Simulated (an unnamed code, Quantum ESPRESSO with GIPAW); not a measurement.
# 17O assignment in Li2Si2O5

The values are calculated: DFT, PBEsol, plane-wave PAW (pslibrary 1.0.0 recipes), scalar-relativistic, GIPAW shieldings (Quantum ESPRESSO with GIPAW, a patched development version); field gradients by the unnamed code. Shieldings are without the macroscopic shape term, which is common to all sites.

```
CELL_PARAMETERS angstrom
2.90350 -7.29100 0.00000
2.90350 7.29100 0.00000
0.00000 0.00000 4.77300
ATOMIC_POSITIONS crystal
Si 0.50842 0.80314 0.99312
Si 0.49158 0.19686 0.99312
Si 0.19686 0.49158 0.49312
Si 0.80314 0.50842 0.49312
O 0.50000 0.00000 0.93207
O 0.00000 0.50000 0.43207
O 0.26655 0.54028 0.83140
O 0.73345 0.45972 0.83140
O 0.45972 0.73345 0.33140
O 0.54028 0.26655 0.33140
O 0.76142 0.90221 0.89623
O 0.23858 0.09779 0.89623
O 0.09779 0.23858 0.39623
O 0.90221 0.76142 0.39623
Li 0.09379 0.20910 0.99430
Li 0.90621 0.79090 0.99430
Li 0.79090 0.90621 0.49430
Li 0.20910 0.09379 0.49430
```

The cell is an entry of the Crystallography Open Database. The coordinates shown are those after relaxation (atoms relaxed).

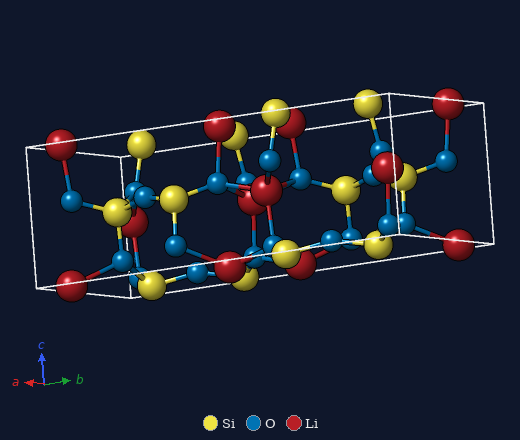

The structure (silicon yellow, oxygen blue, lithium red). Some periodic images of atoms are drawn too.

The O sites:

| site | atom no. | atoms in cell | site symmetry | surroundings | bonds (Å) |
| --- | --- | --- | --- | --- | --- |
| O(1) | 5 | 2 | 2 | bridging Si-O-Si, 159° | 1.620 |
| O(2) | 7 | 4 | 1 | bridging Si-O-Si, 129°; 3 neighbours | 1.66 to 2.02 |
| O(3) | 11 | 4 | 1 | non-bridging on Si; 4 neighbours | 1.59 to 1.93 |

The lines to be assigned:

| line | σ_iso (ppm) | relative area | span (ppm) | skew | \|C_Q\| (MHz) | η_Q |
| --- | --- | --- | --- | --- | --- | --- |
| A | 202.6 | 2 | 61.5 | 0.78 | 2.88 | 0.20 |
| B | 197.4 | 1 | 89.9 | 0.86 | 6.09 | 0.14 |
| C | 191.2 | 2 | 74.8 | 0.67 | 4.97 | 0.65 |

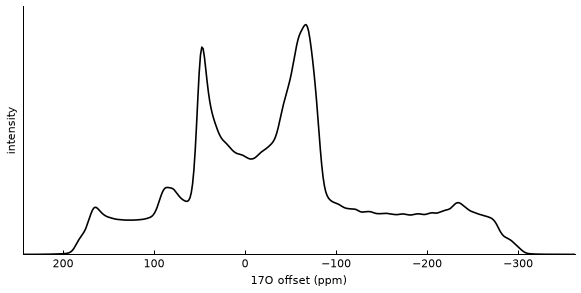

Simulated spectrum: 17O static powder, 9.4 T (54.3 MHz), central transition to second order, lines broadened by 9.8 ppm; the axis counts ppm from the isotropic position of the most shielded site, as −Δσ; rigid lattice, with dipolar and J couplings and satellite transitions left out. Most prominent maxima (ppm: height): 48: 0.90, -67: 1.00.

**Question.** Which site gives which line?

A: A is O(3) (non-bridging on Si; 4 neighbours); B is O(1) (bridging Si-O-Si, 159°); C is O(2) (bridging Si-O-Si, 129°; 3 neighbours). The areas settle B, whose multiplicities are unique. The kinds of oxygen differ: non-bridging on Si (O(3)) has σ near 203 ppm and |C_Q| near 2.9 MHz; bridging Si-O-Si (O(1) and O(2)) has σ near 194 ppm and |C_Q| near 5.5 MHz.

Wall times in the study that this comes from, which may hold more runs than are used here (PBEsol, Li2Si2O5, 18 atoms), on shared hosts:

| program | run | k-mesh | cutoff | hardware | runs | wall time |
| --- | --- | --- | --- | --- | --- | --- |
| unnamed code | SCF and fields at the nuclei | 3×3×4 | 420 eV | 4 threads of Arm Neoverse V1 | 1 | 6.1 s |

Each time is that of one step. Some steps read the files of earlier runs, which need not all be listed here.

[Banner, clock, file and message-heading lines were taken out of the pw.x and gipaw.x logs.]

[Logs are printed without paths, hosts, clocks, repeated set-up lines and the standing remarks that a program may print on its own settings, such as how far it seeks lower states.]

[Hosts, paths, dates, database ids (printed as entryN), source tags and the programs' standing remarks are cut or masked in the printed files.]

[This study's Quantum ESPRESSO runs used a patched development version (8.0dev).]
